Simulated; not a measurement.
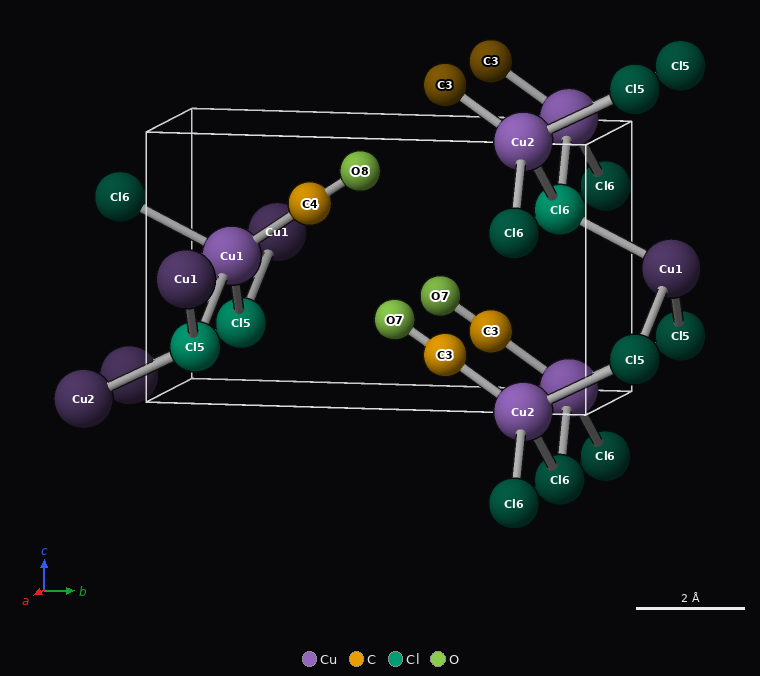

The input geometry (ball-and-stick view of the cell of the calculation, seen slightly off an axis; neighbours outside the cell are drawn fainter; atoms are numbered from 1 in the order of the input). An atom can appear more than once, as a periodic image. Near neighbours in the periodic cell (some may lie outside the picture): Cu has 1 C at 1.80 Å and 3 Cl at 2.37 Å; C has 1 Cu at 1.80 Å and 1 O at 1.15 Å; Cl has 3 Cu at 2.37 Å; O has 1 C at 1.15 Å.

**Single-point calculation, with input and output: CuCClO**

System: CuCClO (8 atoms in the cell).
Method: DFT PBE, scalar-relativistic, plane waves, PAW; levels and slopes on a dense k mesh at the converged density, no spin polarisation.

The structure derives from a Materials Project entry. Figures and captions count atoms from 1; the log counts them from 0 in places.

### Input file
```yaml
crystal:
  lattice:
    - [3.662273, 0.0, 0.0]
    - [0.0, 8.383421, 0.0]
    - [0.0, 0.0, 5.047684]
  atoms:
    - { symbol: Cu, position: [0.5, 0.142377, 0.505145] }
    - { symbol: Cu, position: [0.0, 0.857623, 0.005145] }
    - { symbol: C, position: [0.0, 0.679912, 0.206823] }
    - { symbol: C, position: [0.5, 0.320088, 0.706823] }
    - { symbol: Cl, position: [0.0, 0.111476, 0.210854] }
    - { symbol: Cl, position: [0.5, 0.888524, 0.710854] }
    - { symbol: O, position: [0.0, 0.565166, 0.332577] }
    - { symbol: O, position: [0.5, 0.434834, 0.832577] }
basis:
  ecutwfc: 420
kpoints:
  mp_grid: { grid: [12, 6, 8] }
hamiltonian:
  xc: pbe
  pseudopotentials: { kind: paw }
scf:
  occupations: { method: gaussian, width: 0.05 }
output:
  forces: true
  eigenvalues: true
  eigenstates:
    nscf_kmesh: { grid: [28, 12, 20] }
    top_band: c6
    de_dk: true
    localisation: true
  stress: true
checkpoint:
  write: ck
  compress: false
  write_wavefunctions: false
  write_every: 100000
```

Launched with:
```bash
dft run input.yaml --threads 2 --pin off --max-ram 5120MiB --backend cpu --events-out ev --progress --plain --runs-dir out
```

### The program's output
```
Engine: dft, aarch64-unknown-linux-gnu
Pseudopotentials: kind: paw
Pseudopotential: Cu, paw, valence charge 19, recommended cutoff 420 eV (normal), Cu.paw
Pseudopotential: C, paw, valence charge 4, recommended cutoff 420 eV (normal), C.paw
Pseudopotential: Cl, paw, valence charge 7, recommended cutoff 420 eV (normal), Cl.paw
Pseudopotential: O, paw, valence charge 6, recommended cutoff 420 eV (normal), O.paw
Functional definition: PBE
  parameter kappa = 0.804
  parameter beta = 0.06672455060314922
  exchange = pbe_x(kappa = kappa, mu = beta*pi^2/3)
  correlation = pbe_c(beta = beta)
Crystal: 8 atoms, lattice volume = 154.976 Å³
Basis set: ecut = 420 eV, 3037 PW (Γ), exchange–correlation on 50×120×72 points (8 copies of the dense FFT grid, shifted against one another)
Bands: 44, of which v1, the nominal top of the filled ones, is band 36 counted from 1 (35 counted from 0)
Symmetry: 4 space group operations
Space group: Pmn21 (ITA 31), of the structure as read, at distance tolerance 5.4e-5 Å
k-points: 140 of 576 (time reversal used)
Non-local potential: Cu, projectors of the file, l = 0: 3, l = 1: 2, l = 2: 3, l = 3: 1
Non-local potential: C, projectors of the file, l = 0: 2, l = 1: 2, l = 2: 1
Non-local potential: Cl, projectors of the file, l = 0: 2, l = 1: 2, l = 2: 2
Non-local potential: O, projectors of the file, l = 0: 2, l = 1: 2, l = 2: 1
PAW form: soft (Blöchl's): semilocal exchange-correlation on the pseudo side does not see the compensation charge
PAW one-centre angular grid: Cu, 590 points (default); XC on 64 Gauss nodes
PAW one-centre angular grid: C, 110 points (default); XC on 64 Gauss nodes
PAW one-centre angular grid: Cl, 110 points (default); XC on 64 Gauss nodes
PAW one-centre angular grid: O, 110 points (default); XC on 64 Gauss nodes
Initial density: superposition of atomic densities (neutral atoms: chi_scale 0, normalization atom), corrected by the library's trained network
Initial wavefunctions: pseudopotential atomic-orbital guess
Functional: x = pbe(κ = 0.804, μ = 0.2195149727645171), c = pbe(β = 0.06672455060314922)
SCF iter   1: F=—  HF=-17045.843553 eV  |F-HF|=—  |Δ(HF+E_count)|=         —  Δρ=8.63e-3  dr2=1.37e-1  ethr=1.77e-3  ⟨swp⟩=7.4  Hψ=27112  notcnv=0
preconditioner: auto → Resta (q_TF=auto, 2.401 Å⁻¹)  ε∞=5.3  [insulator: Δε(μ)=2.481 eV  Ē_g=10.722 eV  σ=0.050 eV  W_gap=1.00  n_scr=38 (ndim 8)  ℏωp=22.3 eV  f_vac=0.206  D(μ)=0.00/eV (n_scr^D=0)  ε∞_Penn≈5.3]
SCF iter   2: F=—  HF=-17045.843125 eV  |F-HF|=—  |Δ(HF+E_count)|=   4.28e-4  Δρ=9.57e-3  dr2=8.60e-2  ethr=1.90e-4  ⟨swp⟩=2.3  Hψ=11302  notcnv=0  defer=526
SCF iter   3: F=—  HF=-17045.828733 eV  |F-HF|=—  |Δ(HF+E_count)|=   1.44e-2  Δρ=2.78e-3  dr2=1.29e-2  ethr=1.19e-4  ⟨swp⟩=2.9  Hψ=10853  notcnv=0  defer=526
SCF iter   4: F=—  HF=-17045.827720 eV  |F-HF|=—  |Δ(HF+E_count)|=   1.01e-3  Δρ=1.04e-3  dr2=2.70e-3  ethr=1.79e-5  ⟨swp⟩=1.2  Hψ=7653  notcnv=0  defer=524
SCF iter   5: F=—  HF=-17045.827553 eV  |F-HF|=—  |Δ(HF+E_count)|=   1.67e-4  Δρ=5.20e-4  dr2=4.10e-4  ethr=3.75e-6  ⟨swp⟩=2.8  Hψ=10094  notcnv=0  defer=524
SCF iter   6: F=—  HF=-17045.827612 eV  |F-HF|=—  |Δ(HF+E_count)|=   5.91e-5  Δρ=1.78e-4  dr2=6.72e-5  ethr=5.69e-7  ⟨swp⟩=2.0  Hψ=8834  notcnv=0  defer=524
SCF iter   7: F=—  HF=-17045.827548 eV  |F-HF|=—  |Δ(HF+E_count)|=   6.37e-5  Δρ=1.11e-4  dr2=1.72e-5  ethr=9.33e-8  ⟨swp⟩=2.3  Hψ=7997  notcnv=0  defer=524
SCF iter   8: F=—  HF=-17045.827547 eV  |F-HF|=—  |Δ(HF+E_count)|=   1.06e-6  Δρ=2.88e-5  dr2=1.13e-6  ethr=2.38e-8  ⟨swp⟩=2.0  Hψ=9076  notcnv=0  defer=524
SCF iter   9: F=—  HF=-17045.827548 eV  |F-HF|=—  |Δ(HF+E_count)|=   1.24e-6  Δρ=1.19e-5  dr2=2.11e-7  ethr=1.57e-9  ⟨swp⟩=2.0  Hψ=8716  notcnv=0  defer=524
SCF iter  10: F=—  HF=-17045.827548 eV  |F-HF|=—  |Δ(HF+E_count)|=   2.14e-8  Δρ=1.66e-6  dr2=5.64e-9  ethr=2.93e-10  ⟨swp⟩=2.0  Hψ=8212  notcnv=0  defer=524
SCF iter  11: F=—  HF=-17045.827548 eV  |F-HF|=—  |Δ(HF+E_count)|=   5.26e-9  Δρ=1.30e-6  dr2=2.60e-9  ethr=7.83e-12  ⟨swp⟩=2.0  Hψ=9172  notcnv=0  defer=524
SCF iter  12: F=—  HF=-17045.827548 eV  |F-HF|=—  |Δ(HF+E_count)|=  5.82e-11  Δρ=5.77e-7  dr2=3.73e-10  ethr=3.62e-12  ⟨swp⟩=2.0  Hψ=7316  notcnv=0  defer=524
SCF iter  13: F=—  HF=-17045.827548 eV  |F-HF|=—  |Δ(HF+E_count)|=  2.18e-11  Δρ=2.68e-7  dr2=9.01e-11  ethr=1.00e-12  ⟨swp⟩=2.0  Hψ=8965  notcnv=0  defer=524
SCF iter  14: F=-17045.827548 eV  HF=-17045.827548 eV  |F-HF|=1.46e-11  |Δ(HF+E_count)|=  1.09e-11  Δρ=7.55e-8  dr2=9.03e-12  ethr=1.00e-12  ⟨swp⟩=10.9  Hψ=34454  notcnv=0
SCF 1 converged in 14 iterations: F = -17045.827548 eV  dr2 = 9.03e-12
  greatest PAW one-centre occupation: 1.000 electrons in one spin orbital (limit 2), on the Cu atom at site 1 (counted from 0), in its partial waves of l = 0
```

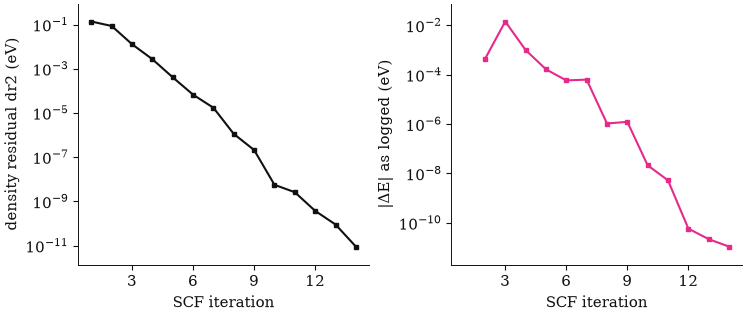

Convergence of the self-consistent field: density residual dr2 and size of the energy change against the SCF iteration. The residual falls at every step.

```
NSCF: frozen V_eff on 1155 k-points
SCF converged after 14 iterations
Free energy (F): -17045.827548 eV
Harris-Foulkes:  -17045.827548 eV  (|F-HF|=1.46e-11)
Internal energy: -17045.827548 eV  (E = F + TS)
E sigma→0 (E₀):  -17045.827548 eV
Fermi energy:    4.186898 eV
--- Per-component energies (eV) ---
  E_band       = -1382.033979
  E_kinetic    = 1430.479093
  E_local      = -15332.513287  (includes V_loc(G=0)·N_el)
  E_nonlocal   = 1002.036771
  E_hartree    = 6640.501771
  E_xc         = -626.095356
  E_vxc        = -767.399348  (∫ρ·V_xc dr)
  E_paw        = -5166.124860  (= ΣΔE_a)
  E_vpaw       = -995.646663  (= ΣTr[D̂ρ^β])
  E_aug_tail   = 0.005625  (compensation charges beyond the density's cutoff)
  E_ewald      = -4994.117306
  E_smearing   = -0.000000  (= −TS)
  E_closure    = 0.000000  (closes the sum)
  Σ components = -17045.827548   (vs F -17045.827548, Δ=0.00e0)
--- Forces (eV/Å), atoms counted from 1 ---
  atom   1  Cu     0.00000000     0.01234008     0.02741964
  atom   2  Cu     0.00000000    -0.01234008     0.02741964
  atom   3  C     -0.00000000    -0.66727472     0.44310884
  atom   4  C     -0.00000000     0.66727472     0.44310884
  atom   5  Cl     0.00000000    -0.01087365     0.00244395
  atom   6  Cl     0.00000000     0.01087365     0.00244395
  atom   7  O      0.00000000     0.69956194    -0.47297105
  atom   8  O      0.00000000    -0.69956194    -0.47297105
  max |Σ_I F_I| component: 2.75e-6 eV/Å
--- Stress (GPa, compression-positive) ---
        0.633882       0.000000       0.000000
        0.000000      -0.750420       0.000000
        0.000000       0.000000       0.028525
  P = ⅓ Tr σ = -0.0293 GPa (-0.293 kbar)
--- Band table (eV; the first three rows and the last of 140) ---
  k-point 0: bands = ["-108.3888", "-108.3888", "-66.0073", "-66.0073", "-65.6738", "-65.6738", "-65.6564", "-65.6564", "-20.4587", "-20.3745", "-12.0489", "-11.5720", "-6.1032", "-5.8860", "-3.4685", "-3.3954", "-3.0831", "-3.0579", "-2.9558", "-2.8220", "-1.3865", "-0.9499", "-0.4048", "-0.3803", "-0.2096", "0.1316", "1.2708", "1.3445", "1.3884", "1.5375", "1.8502", "1.8577", "2.2221", "2.6853", "2.9430", "3.0050", "5.5827", "6.2238", "6.4681", "6.7541", "7.5435", "9.1778", "9.5454", "9.7936"]
  k-point 1: bands = ["-108.3888", "-108.3888", "-66.0073", "-66.0073", "-65.6738", "-65.6738", "-65.6564", "-65.6564", "-20.4555", "-20.3777", "-12.0298", "-11.5888", "-6.1015", "-5.9006", "-3.4657", "-3.4085", "-3.0810", "-3.0489", "-2.9693", "-2.8309", "-1.3988", "-0.9982", "-0.4010", "-0.3279", "-0.2208", "0.1295", "1.2751", "1.3280", "1.3944", "1.5292", "1.8732", "1.9328", "2.2611", "2.7317", "2.9271", "2.9443", "5.6299", "6.1704", "6.4648", "6.7321", "7.5979", "9.0969", "9.6441", "9.9116"]
  k-point 2: bands = ["-108.3888", "-108.3888", "-66.0073", "-66.0073", "-65.6738", "-65.6738", "-65.6564", "-65.6564", "-20.4461", "-20.3866", "-11.9756", "-11.6373", "-6.0937", "-5.9395", "-3.4591", "-3.4344", "-3.0791", "-3.0234", "-3.0047", "-2.8563", "-1.4141", "-1.1145", "-0.3885", "-0.2510", "-0.2060", "0.1190", "1.2838", "1.3029", "1.4106", "1.5091", "1.9511", "2.1177", "2.3657", "2.7881", "2.8074", "2.8761", "5.7395", "6.0541", "6.4627", "6.6731", "7.7759", "8.9012", "9.8802", "10.2258"]
  k-point 139: bands = ["-108.3888", "-108.3888", "-66.0073", "-66.0073", "-65.6742", "-65.6742", "-65.6564", "-65.6564", "-20.3909", "-20.3909", "-11.5796", "-11.5796", "-5.9056", "-5.9056", "-3.5190", "-3.5190", "-3.2046", "-3.2046", "-2.9958", "-2.9958", "-1.5258", "-1.5258", "-0.7182", "-0.7182", "0.0603", "0.0603", "1.3538", "1.3538", "1.4956", "1.4956", "1.7940", "1.7940", "2.2551", "2.2551", "2.3478", "2.3478", "5.7133", "5.7133", "6.3535", "6.3535", "9.2078", "9.2078", "10.6736", "10.6736"]
--- Fermi surface from the table of eigenstates not read: on its mesh, or on one of the eight of every second point, the electrons fill whole bands (an insulator's do; a metal wants a denser output.eigenstates.nscf_kmesh) ---
```

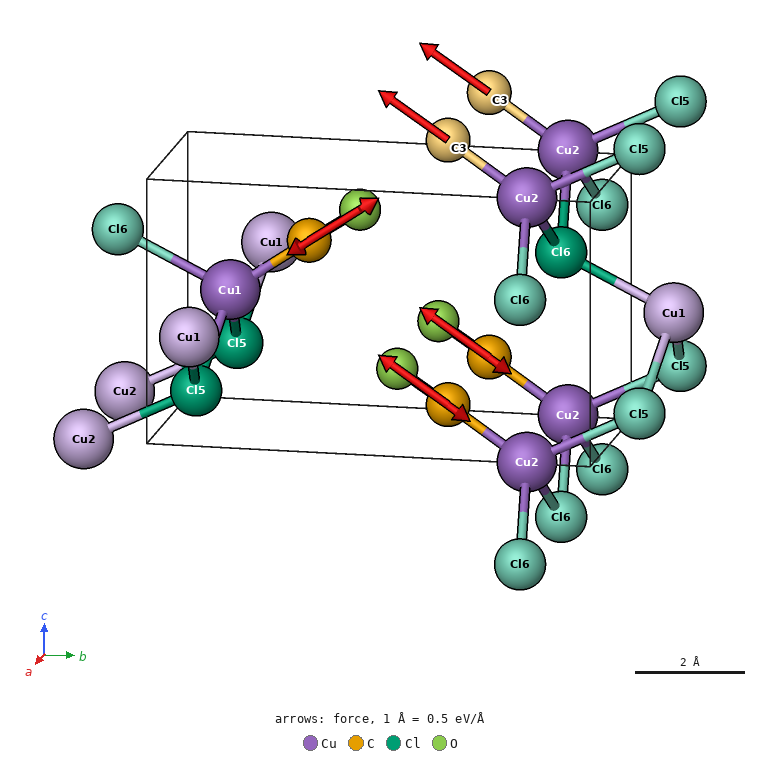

Forces on the atoms as red arrows (ball-and-stick view of the cell of the calculation, seen slightly off an axis; neighbours outside the cell are drawn fainter; atoms are numbered from 1 in the order of the input); the smallest are left out. The largest act on O7, O8 (0.84 eV/Å); C3, C4 (0.80 eV/Å). The geometry is not a stationary point of this energy.

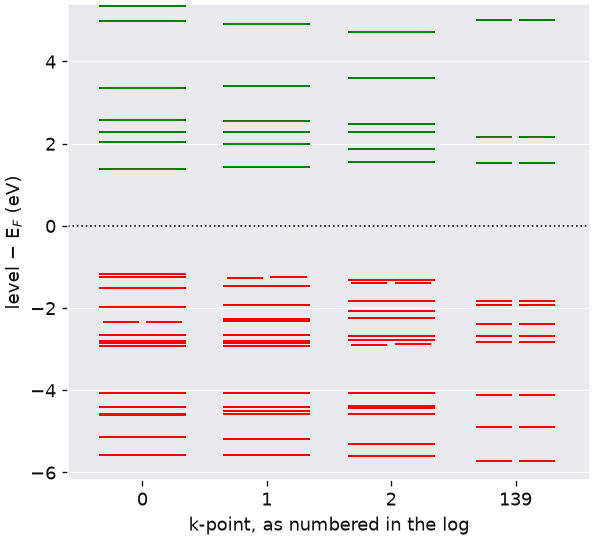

Kohn–Sham levels near the Fermi level (dotted) at the few k-points that the log prints; levels within 0.02 eV of each other stand side by side. Among these points the highest filled and lowest empty levels are 2.58 eV apart; the gap on the full mesh, 2.36 eV, has an edge at a point that isn't printed.

### Summary

| quantity | value |
| --- | --- |
| outcome | converged |
| space group (tolerance 0.01 Å) | Pmn2₁ (31) |
| electrons treated | 72 |
| free energy | −17045.8275 eV |
| Fermi energy | 4.187 eV |
| gap on the k-point mesh | 2.36 eV |
| pressure | −0.03 GPa |
| largest force (length of the vector) | 0.844 eV/Å |
| hardware | 2 threads of Arm Neoverse N1, 98 GiB of memory available, shared host |
| wall time | 13 min (CPU time 27 min) |
| peak memory | 3.1 GiB |
